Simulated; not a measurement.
# V_Se in ZnSe (F-43m), charge +1

Wanted: the geometry of V_Se at charge +1 in ZnSe (F-43m), and the states that it brings. We take a cell of 36 host atoms with 1 Se taken out.

Main program and level: unnamed code; plane-wave PAW DFT, r2SCAN; relaxation and single points of a defect supercell at fixed charge in a uniform background.

**1. Set-up**

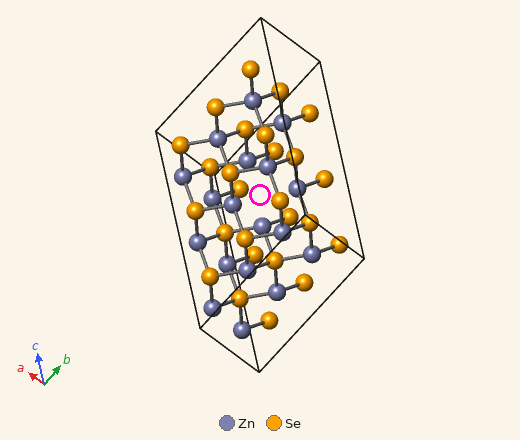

The cell as given, from a free direction (zinc blue, selenium orange). A ring marks the centre wherever it is empty. Some periodic images of atoms are drawn too.

The cell holds 35 atoms: 18 Zn and 17 Se. Cell: a = 8.011 Å, b = 12.017 Å, c = 12.017 Å, α = 60.0°, β = 60.0°, γ = 60.0°. It derives from ZnSe (space group F-43m). Nearest the centre at fractional (0.625, 0.417, 0.417): Zn28 at 2.45 Å, Zn32 at 2.45 Å, Zn9 at 2.45 Å, Zn27 at 2.45 Å, Se29 at 4.01 Å, Se33 at 4.01 Å, Se12 at 4.01 Å, Se31 at 4.01 Å. The cell carries charge +1.

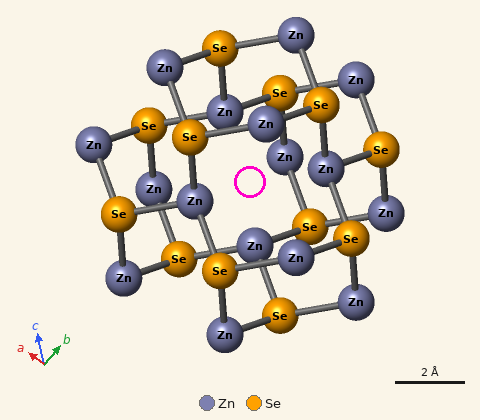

The atoms within 5 Å of the centre. A ring marks the centre wherever it is empty.

Coordinates:

```xyz
35
Lattice="0.0000 5.6649 5.6649 8.4973 0.0000 8.4973 8.4973 8.4973 0.0000" Properties=species:S:1:pos:R:3 pbc="T T T"
Zn    0.0000    0.0000    0.0000
Se    1.4162    1.4162    1.4162
Zn    2.8324    2.8324    0.0000
Se    4.2487    4.2487    1.4162
Zn    5.6649    5.6649    0.0000
Se    7.0811    7.0811    1.4162
Zn    2.8324    0.0000    2.8324
Se    4.2487    1.4162    4.2487
Zn    5.6649    2.8324    2.8324
Se    7.0811    4.2487    4.2487
Zn    8.4973    5.6649    2.8324
Se    9.9135    7.0811    4.2487
Zn    5.6649    0.0000    5.6649
Se    7.0811    1.4162    7.0811
Zn    8.4973    2.8324    5.6649
Se    9.9135    4.2487    7.0811
Zn   11.3298    5.6649    5.6649
Se   12.7460    7.0811    7.0811
Zn    0.0000    2.8324    2.8324
Se    1.4162    4.2487    4.2487
Zn    2.8324    5.6649    2.8324
Se    4.2487    7.0811    4.2487
Zn    5.6649    8.4973    2.8324
Se    7.0811    9.9135    4.2487
Zn    2.8324    2.8324    5.6649
Se    4.2487    4.2487    7.0811
Zn    5.6649    5.6649    5.6649
Zn    8.4973    8.4973    5.6649
Se    9.9135    9.9135    7.0811
Zn    5.6649    2.8324    8.4973
Se    7.0811    4.2487    9.9135
Zn    8.4973    5.6649    8.4973
Se    9.9135    7.0811    9.9135
Zn   11.3298    8.4973    8.4973
Se   12.7460    9.9135    9.9135
```

Screening for the image-charge correction: ε∞ = 7.48, ε0 = 10.54, computed on the host (DFPT, PBEsol, on the r2SCAN cell), and a cell off the functional's own equilibrium shifts the ionic part.

The cell's shortest repeat is 8.0 Å.

The total moment is held at 1 μB.

**2. Relaxing the atoms, r2SCAN**

Each atom starts 0.05 Å or so off its site in a random direction: a symmetric start keeps its symmetry, and would miss off-centre moves and Jahn–Teller distortions. Forces are taken at one point at (¼, ¼, ¼). The cell holds 1 electron fewer than the neutral one, with a uniform background that keeps it neutral on the whole. The electron count is odd, so at least one spin is unpaired; this run locks the moment at 1 μB.

File qp1_M1.relax/input.yaml:

```yaml
crystal:
  lattice:
    - [0.0, 2.8324425, 2.8324425]
    - [2.8324425, 0.0, 2.8324425]
    - [2.8324425, 2.8324425, 0.0]
  atoms:
    - { symbol: Zn, position: [0.0, 0.0, 0.0] }
    - { symbol: Se, position: [0.25, 0.25, 0.25] }
  supercell: [2, 3, 3]
  defects: [{ vacancy: 27 }]
total_charge: 1
basis:
  ecutwfc: 500
  xc_grid: 2
hamiltonian:
  xc: r2scan
  pseudopotentials: { kind: paw, paw: { folder: soft_1 } }
kpoints:
  mp_grid: { grid: [1, 1, 1], shift: [0.25, 0.25, 0.25] }
magnetization:
  spin_polarized: true
  initial_magnetization: 1
  spin_locking: { lock_magnetization: hard }
scf:
  occupations: { method: fixed }
  max_iter: 60
output:
  forces: true
  charged_corrections: { epsilon: 7.48, static_epsilon: 10.54 }
relax:
  f_tol: 0.02
  max_steps: 80
  random_displacement: { amplitude: 0.05, seed: 7617 }
checkpoint:
  write: "../qp1_M1.relax.run"
  compress: false
  write_wavefunctions: true
  write_every: 100000
```

Run with:

```console
$ dft run input.yaml --threads 8 --pin off --max-ram 15073MiB --backend cpu --events-out ev --progress --plain --runs-dir out
```

Numbers of over 12 decimals in the logs are rounded to 6 here.

What it wrote:

```text
[... repeated set-up lines and file paths are left out, and long positions are rounded to six places ...]
Warning: This run holds its total moment fixed (magnetization.spin_locking.lock_magnetization: hard) and mixes its density by anderson or broyden (scf.mixing.algorithm, typed or taken by auto). [...]
Engine: dft, aarch64-unknown-linux-gnu
Pseudopotentials: kind: paw
Pseudopotential: Zn, paw, valence charge 12, recommended cutoff 500 eV (meta_gga), soft_1/Zn.paw
Pseudopotential: Se, paw, valence charge 16, recommended cutoff 500 eV (meta_gga), soft_1/Se.paw
Functional definition: r2SCAN
  parameter k0 = 0.174
  parameter k1 = 0.065
  parameter a1 = 4.9479
  exchange = r2scan_x(k0 = k0, k1 = k1, a1 = a1)
  correlation = r2scan_c
Crystal: 35 atoms, lattice volume = 818.061 Å³
Basis set: ecut = 500 eV, 20687 PW (Γ), exchange–correlation on 120×180×180 points (8 copies of the dense FFT grid, shifted against one another)
Bands: 293, of which v1, the nominal top of the filled ones, is band 244 counted from 1 (243 counted from 0)
Symmetry: 1 space group operations
k-points: 1
Non-local potential: Zn, projectors of the file, l = 0: 2, l = 1: 2, l = 2: 3, l = 3: 1
Non-local potential: Se, projectors of the file, l = 0: 2, l = 1: 2, l = 2: 3, l = 3: 1
PAW form: soft (Blöchl's): semilocal exchange-correlation on the pseudo side does not see the compensation charge
PAW frozen core: Zn, regenerated for the run's functional (the file was generated under x = pbe(κ = 0.804, μ = 0.219515), c = pbe(β = 0.066725))
PAW frozen core: Se, regenerated for the run's functional (the file was generated under x = pbe(κ = 0.804, μ = 0.219515), c = pbe(β = 0.066725))
PAW one-centre angular grid: Zn, 590 points (default); XC on 160 Gauss nodes
PAW one-centre angular grid: Se, 590 points (default); XC on 160 Gauss nodes
Initial density: superposition of atomic densities (chi_scale 0.1, normalization cell, long waves kept (reshape's long-wave potential 0.21 eV rms))
Starting moments: Σ|m| = 1 μB on 35 of 35 sites
Initial wavefunctions: pseudopotential atomic-orbital guess
Functional: x = r2scan, c = r2scan; τ floored in thin density (d = 2e-4 eV/Å³)
SCF iter   1: F=—  HF=-153029.682897 eV  |F-HF|=—  |Δ(HF+E_count)|=         —  Δρ=4.01e-2 (↑3.74e-2 ↓4.01e-2)  dr2=2.68e1  dr2_τ=2.72e-2  dr2_m=6.53e-2  M=1.000 μB ∫|m|=1.012 μB  β_m=1.20  ethr=3.10e-3  ⟨swp⟩=5.0  Hψ=1964  notcnv=0  defer=94
preconditioner: auto → Resta (q_TF=auto, 2.502 Å⁻¹)  ε∞=4.4  [insulator: Δε(μ)=0.662 eV  Ē_g=12.621 eV  n_scr=214 (ndim 8)  ℏωp=23.1 eV  f_vac=0.072  ε∞_Penn≈4.4]
spin=Collinear: Resta preconditioning applied to the charge; magnetization (m = ρ↑ − ρ↓) channel mixes plain (no charge-response kernel on spin).
SCF iter   2: F=—  HF=-153024.156975 eV  |F-HF|=—  |Δ(HF+E_count)|=    5.53e0  Δρ=1.97e-2 (↑1.97e-2 ↓1.95e-2)  dr2=7.55e0  dr2_τ=1.12e-2  dr2_m=2.02e-3  M=1.000 μB ∫|m|=1.105 μB  β_m=1.20  ethr=3.10e-3  ⟨swp⟩=2.0  Hψ=944  notcnv=0  defer=90  κ⁻¹=1.0e0(r=1)
SCF iter   3: F=—  HF=-153022.788197 eV  |F-HF|=—  |Δ(HF+E_count)|=    1.37e0  Δρ=6.00e-3 (↑6.00e-3 ↓5.83e-3)  dr2=8.48e-1  dr2_τ=2.09e-3  dr2_m=3.14e-3  M=1.000 μB ∫|m|=1.106 μB  β_m=1.20  ethr=1.55e-3  ⟨swp⟩=2.0  Hψ=788  notcnv=0  defer=92  κ⁻¹=1.3e-2(r=2)
SCF iter   4: F=—  HF=-153022.696746 eV  |F-HF|=—  |Δ(HF+E_count)|=   9.15e-2  Δρ=2.83e-3 (↑2.50e-3 ↓2.83e-3)  dr2=1.95e-1  dr2_τ=4.33e-4  dr2_m=3.40e-3  M=1.000 μB ∫|m|=1.090 μB  β_m=1.20  ethr=1.74e-4  ⟨swp⟩=3.0  Hψ=943  notcnv=0  defer=94  κ⁻¹=7.8e-3(r=3)
SCF iter   5: F=—  HF=-153022.914832 eV  |F-HF|=—  |Δ(HF+E_count)|=   2.18e-1  Δρ=2.09e-3 (↑2.09e-3 ↓1.98e-3)  dr2=7.75e-2  dr2_τ=1.77e-4  dr2_m=1.60e-4  M=1.000 μB ∫|m|=1.085 μB  β_m=1.20  ethr=4.01e-5  ⟨swp⟩=3.0  Hψ=821  notcnv=0  defer=95  κ⁻¹=9.7e-4(r=4)
SCF iter   6: F=—  HF=-153022.870718 eV  |F-HF|=—  |Δ(HF+E_count)|=   4.41e-2  Δρ=1.12e-3 (↑1.09e-3 ↓1.12e-3)  dr2=2.41e-2  dr2_τ=4.31e-5  dr2_m=2.45e-5  M=1.000 μB ∫|m|=1.089 μB  β_m=1.20  ethr=1.59e-5  ⟨swp⟩=2.5  Hψ=771  notcnv=0  defer=95  κ⁻¹=1.5e-4(r=5)
SCF iter   7: F=—  HF=-153022.846884 eV  |F-HF|=—  |Δ(HF+E_count)|=   2.38e-2  Δρ=3.64e-4 (↑3.64e-4 ↓3.62e-4)  dr2=2.21e-3  dr2_τ=1.06e-5  dr2_m=1.38e-5  M=1.000 μB ∫|m|=1.087 μB  β_m=1.20  ethr=4.94e-6  ⟨swp⟩=2.5  Hψ=800  notcnv=0  defer=95  κ⁻¹=3.6e-5(r=6)
SCF iter   8: F=—  HF=-153022.851146 eV  |F-HF|=—  |Δ(HF+E_count)|=   4.26e-3  Δρ=2.81e-4 (↑2.81e-4 ↓2.73e-4)  dr2=1.20e-3  dr2_τ=2.84e-6  dr2_m=6.80e-6  M=1.000 μB ∫|m|=1.085 μB  β_m=1.20  ethr=4.53e-7  ⟨swp⟩=2.0  Hψ=844  notcnv=0  defer=95  κ⁻¹=1.3e-5(r=7)
SCF iter   9: F=—  HF=-153022.852810 eV  |F-HF|=—  |Δ(HF+E_count)|=   1.66e-3  Δρ=2.05e-4 (↑2.05e-4 ↓2.03e-4)  dr2=8.04e-4  dr2_τ=1.33e-6  dr2_m=2.52e-7  M=1.000 μB ∫|m|=1.086 μB  β_m=1.20  ethr=2.46e-7  ⟨swp⟩=2.0  Hψ=783  notcnv=0  defer=95  κ⁻¹=1.6e-6(r=8)
SCF iter  10: F=—  HF=-153022.852502 eV  |F-HF|=—  |Δ(HF+E_count)|=   3.08e-4  Δρ=1.24e-4 (↑1.21e-4 ↓1.24e-4)  dr2=3.11e-4  dr2_τ=4.70e-7  dr2_m=2.54e-7  M=1.000 μB ∫|m|=1.087 μB  β_m=1.20  ethr=1.65e-7  ⟨swp⟩=1.0  Hψ=496  notcnv=0  defer=95  κ⁻¹=1.3e-6(r=8)
SCF iter  11: F=—  HF=-153022.852281 eV  |F-HF|=—  |Δ(HF+E_count)|=   2.21e-4  Δρ=2.59e-5 (↑2.42e-5 ↓2.59e-5)  dr2=1.84e-5  dr2_τ=3.74e-8  dr2_m=6.10e-8  M=1.000 μB ∫|m|=1.087 μB  β_m=1.20  ethr=6.38e-8  ⟨swp⟩=2.0  Hψ=773  notcnv=0  defer=95  κ⁻¹=2.5e-6(r=8)
SCF iter  12: F=—  HF=-153022.852262 eV  |F-HF|=—  |Δ(HF+E_count)|=   1.84e-5  Δρ=1.03e-5 (↑1.03e-5 ↓8.87e-6)  dr2=2.19e-6  dr2_τ=7.17e-9  dr2_m=5.55e-8  M=1.000 μB ∫|m|=1.086 μB  β_m=1.20  ethr=2.05e-9  ⟨swp⟩=4.0  Hψ=1776  notcnv=0  κ⁻¹=2.3e-6(r=8)
SCF iter  13: F=-153022.852262 eV  HF=-153022.852262 eV  |F-HF|=4.17e-8  |Δ(HF+E_count)|=   6.26e-7  Δρ=4.24e-6 (↑4.24e-6 ↓3.78e-6)  dr2=2.55e-7  dr2_τ=7.54e-10  dr2_m=6.39e-9  M=1.000 μB ∫|m|=1.086 μB  ethr=4.49e-10  ⟨swp⟩=3.0  Hψ=1396  notcnv=0
SCF 1 converged in 13 iterations: F = -153022.852262 eV  dr2 = 2.55e-7
  greatest PAW one-centre occupation: 1.000 electrons in one spin orbital (limit 2), on the Se atom at site 9 (counted from 0), in its partial waves of l = 2
relax step   1: F+E_penalty+E_count = -153022.85226157 eV  Δ(F+E_penalty+E_count) = +0.000e0 eV  max|allowed force component| = 7.146e-1 eV/Å  Δτ_max = 0.0000 Å  (13 SCF iters, dr2 threshold 1.00e-5 eV, accepted)
[... the SCF cycles and remarks between the steps are left out from here to the last step ...]
relax step   2: F+E_penalty+E_count = -153023.40984094 eV  Δ(F+E_penalty+E_count) = -5.576e-1 eV  max|allowed force component| = 2.696e-1 eV/Å  Δτ_max = 0.1802 Å  (9 SCF iters, dr2 threshold 3.19e-5 eV, accepted)
[...]
SCF iter   1: F=—  HF=-153023.488674 eV  |F-HF|=—  |Δ(HF+E_count)|=         —  Δρ=1.45e-6 (↑1.45e-6 ↓1.41e-6)  dr2=7.01e-8  dr2_τ=1.18e-10  dr2_m=2.75e-10  M=1.000 μB ∫|m|=1.092 μB  β_m=1.20  ethr=1.44e-11  ⟨swp⟩=1.0  Hψ=1626  notcnv=0
SCF iter   2: F=-153023.488674 eV  HF=-153023.488674 eV  |F-HF|=1.09e-8  |Δ(HF+E_count)|=   2.97e-9  Δρ=1.07e-6 (↑1.06e-6 ↓1.07e-6)  dr2=4.30e-8  dr2_τ=7.16e-11  dr2_m=1.44e-11  M=1.000 μB ∫|m|=1.092 μB  ethr=1.44e-11  ⟨swp⟩=3.0  Hψ=1556  notcnv=0
SCF 11 converged in 2 iterations: F = -153023.488674 eV  dr2 = 4.30e-8
NSCF: frozen V_eff on 1 k-points
the band table was solved once a step of the walk had ended and its energy, with any forces and stress, was formed, with the checks that follow a solve (1642 applications of the Hamiltonian). They found nothing against the state; [...]
SCF converged after 2 iterations
Stability not checked: this state was not tested for a lower state beside it, because the mixer in use, unlike msr1, does not test its closes by its own steps (another_mixer; see scf.mixing.algorithm and scf.lower_state_search)
Magnetization: 1.0000 μB (244.0000 up, 243.0000 down)
Absolute magnetization: 1.1022 μB (∫|ρ↑−ρ↓|, with the PAW one-centre terms)
Spin contamination: 0.0037 ħ² per cell (⟨S²⟩ above its minimum at these occupations)
Per-site moments (μB) at R_I (Å): [(-1.1978706041957835e-5, 1.009391), (0.000241559, 1.005467), (0.00275874, 1.004581), [... 32 left out ...]
Free energy (F): -153023.488674 eV
Harris-Foulkes:  -153023.488674 eV  (|F-HF|=1.09e-8)
Internal energy: -153023.488674 eV  (E = F + TS)
E sigma→0 (E₀):  -153023.488674 eV
Fermi energy:    6.795244 (↑ 6.795244, ↓ 5.729380) eV
--- Per-component energies (eV) ---
  E_band       = -7084.326398
  E_kinetic    = 4503.893712
  E_local      = -87286.726999  (includes V_loc(G=0)·N_el)
  E_nonlocal   = 8857.550532
  E_hartree    = 40263.207405
  E_xc         = -2617.711467
  E_vxc        = -2555.348551  (∫ρ·V_xc dr)
  E_paw        = -70904.844517  (= ΣΔE_a)
  E_vpaw       = -11257.950225  (= ΣTr[D̂ρ^β])
  E_aug_tail   = 0.001285  (compensation charges beyond the density's cutoff)
  E_vtau       = 127.844379  (kinetic-family band-sum trace: ∫τ·v_τ [+ j·A + Jᵃ·Aᵃ] dr)
  E_ewald      = -45805.570602
  E_core_change = -33.288024  (= ΣΔE_core)
  E_smearing   = -0.000000  (= −TS)
  E_closure    = 0.000000  (closes the sum)
  E_deformation_potential = 11.860921  (in the stress; not in F)
  Σ components = -153023.488674   (vs F -153023.488674, Δ=0.00e0)
--- Forces (eV/Å), atoms counted from 1 ---
  atom   1  Zn     0.00146705    -0.00125294     0.00017444
  atom   2  Se    -0.00074964     0.00264722     0.00309600
  atom   3  Zn     0.00096352    -0.00112099     0.00133719
  atom   4  Se    -0.00283850     0.00138567     0.00006442
  atom   5  Zn    -0.00058676    -0.00177113    -0.00123128
  atom   6  Se    -0.00004804     0.00021082     0.00155099
  atom   7  Zn     0.00105158     0.00303847     0.00013902
  atom   8  Se    -0.00135355    -0.00159738     0.00119150
  atom   9  Zn     0.00183073     0.00032196    -0.00029511
  atom  10  Se    -0.00084938     0.00129747     0.00058077
  atom  11  Zn     0.00186916     0.00079592     0.00089178
  atom  12  Se     0.00128856    -0.00129562    -0.00302733
  atom  13  Zn    -0.00010523    -0.00110283    -0.00237844
  atom  14  Se     0.00029834     0.00189871    -0.00090967
  atom  15  Zn    -0.00006460     0.00036487     0.00028300
  atom  16  Se     0.00062638    -0.00305424    -0.00112118
  atom  17  Zn    -0.00055847     0.00010679    -0.00027321
  atom  18  Se    -0.00104443     0.00122455     0.00161843
  atom  19  Zn     0.00022288    -0.00161966     0.00042065
  atom  20  Se     0.00230014    -0.00076713    -0.00189683
  atom  21  Zn     0.00187507    -0.00112482     0.00116885
  atom  22  Se    -0.00151854     0.00166689     0.00147199
  atom  23  Zn     0.00183801    -0.00056907    -0.00159242
  atom  24  Se    -0.00011748     0.00246035    -0.00200408
  atom  25  Zn     0.00006739     0.00181358     0.00007850
  atom  26  Se    -0.00204682     0.00073817     0.00155324
  atom  27  Zn     0.00062272    -0.00634762    -0.00311185
  atom  28  Zn    -0.00154022     0.00213464     0.00100786
  atom  29  Se    -0.00150980    -0.00014051    -0.00118950
  atom  30  Zn     0.00236700    -0.00058123    -0.00089091
  atom  31  Se    -0.00129917    -0.00074157     0.00157495
  atom  32  Zn    -0.00150973     0.00019427     0.00026829
  atom  33  Se    -0.00175534     0.00158076     0.00140492
  atom  34  Zn     0.00414281     0.00076872     0.00174179
  atom  35  Se    -0.00329498    -0.00155477    -0.00145418
  max |Σ_I F_I| component: 2.43e-4 eV/Å
--- Charged-cell corrections in eV (Makov–Payne, q = +1.000 e, ε = 10.540) ---
  F (periodic)     = -153023.488674  (uncorrected; the corrections below are reported, never added to it)
  E_corr1          = +0.204824  (monopole, q²α_M/2εL)
  F Makov-Payne    = -153023.283850  (F + E_corr1; no measured alignment; for a localised charge, not one spread in a band: unchecked)
  no potential alignment in this run, which stands beside a crystal: run the host's input off dft write-host-input, and read the two finished runs by dft place-levels (neither reads a slab, a wire or a sheet, whose cell leaves a vacuum)
--- Band table (eV) ---
  k-point 0 ↑: bands = ["-41.8593", "-41.8562", "-41.8368", "-41.8335", [... 285 left out ...] "13.3302", "13.4060", "13.4420", "13.6496"]
  k-point 0 ↓: bands = ["-41.8538", "-41.8495", "-41.8321", "-41.8319", [... 285 left out ...] "13.3684", "13.4331", "13.4936", "13.6865"]
--- Relaxed structure (10 steps of the walk, 9 accepted, 0 SCFs on fresh bases) ---
  F+E_penalty+E_count = -153023.48867374 eV   max|allowed force component| = 6.329e-3 eV/Å
  atoms:
    - { symbol: Zn, position: [-0.001370, 0.000604, -0.000357] }
    - { symbol: Se, position: [0.127678, 0.082433, 0.081434] }
    - { symbol: Zn, position: [-0.001200, 0.000135, 0.329832] }
    - { symbol: Se, position: [0.123624, 0.080800, 0.416957] }
    - { symbol: Zn, position: [0.002492, -0.000224, 0.666920] }
    - { symbol: Se, position: [0.125477, 0.082331, 0.750112] }
    - { symbol: Zn, position: [-0.001347, 0.330837, -0.000903] }
    - { symbol: Se, position: [0.123613, 0.417939, 0.079746] }
    - { symbol: Zn, position: [0.055916, 0.320905, 0.319839] }
    - { symbol: Se, position: [0.122487, 0.418982, 0.417914] }
    - { symbol: Zn, position: [-0.002617, 0.329252, 0.667422] }
    - { symbol: Se, position: [0.119913, 0.418242, 0.747502] }
    - { symbol: Zn, position: [0.002531, 0.667904, -0.001247] }
    - { symbol: Se, position: [0.125482, 0.751104, 0.081330] }
    - { symbol: Zn, position: [-0.002661, 0.668527, 0.328273] }
    - { symbol: Se, position: [0.119972, 0.748535, 0.417240] }
    - { symbol: Zn, position: [-0.002986, 0.668284, 0.667281] }
    - { symbol: Se, position: [0.122429, 0.750693, 0.749684] }
    - { symbol: Zn, position: [0.502492, -0.000236, -0.001247] }
    - { symbol: Se, position: [0.624543, 0.084163, 0.083108] }
    - { symbol: Zn, position: [0.501497, 0.002299, 0.332885] }
    - { symbol: Se, position: [0.626683, 0.086913, 0.415882] }
    - { symbol: Zn, position: [0.499078, -0.001860, 0.664446] }
    - { symbol: Se, position: [0.627419, 0.080225, 0.748014] }
    - { symbol: Zn, position: [0.501423, 0.333956, 0.001325] }
    - { symbol: Se, position: [0.626586, 0.416860, 0.086053] }
    - { symbol: Zn, position: [0.502207, 0.338393, 0.337612] }
    - { symbol: Zn, position: [0.481465, 0.320760, 0.697199] }
    - { symbol: Se, position: [0.622955, 0.417342, 0.748739] }
    - { symbol: Zn, position: [0.499083, 0.665426, -0.002867] }
    - { symbol: Se, position: [0.627433, 0.749060, 0.079161] }
    - { symbol: Zn, position: [0.481536, 0.698261, 0.319674] }
    - { symbol: Se, position: [0.622904, 0.749744, 0.416351] }
    - { symbol: Zn, position: [0.494959, 0.667317, 0.666358] }
    - { symbol: Se, position: [0.623743, 0.749202, 0.748210] }
```

Wall time 3.6 min (8 threads of Arm Neoverse V2, shared host); peak memory 3.9 GiB.

(Part 1 of 2 ends here.)

[Logs are printed without paths, hosts, clocks, repeated set-up lines and the standing remarks that a program may print on its own settings, such as how far it seeks lower states.]

[Hosts, paths, dates, database ids (printed as entryN), source tags and the programs' standing remarks are cut or masked in the printed files.]

[A defect's name tells the site on which it was built; relaxed atoms can leave that site.]

[For some hosts the program warned that the k-mesh of the response run may be too coarse for force constants and the static dielectric constant; such warnings are not shown here.]
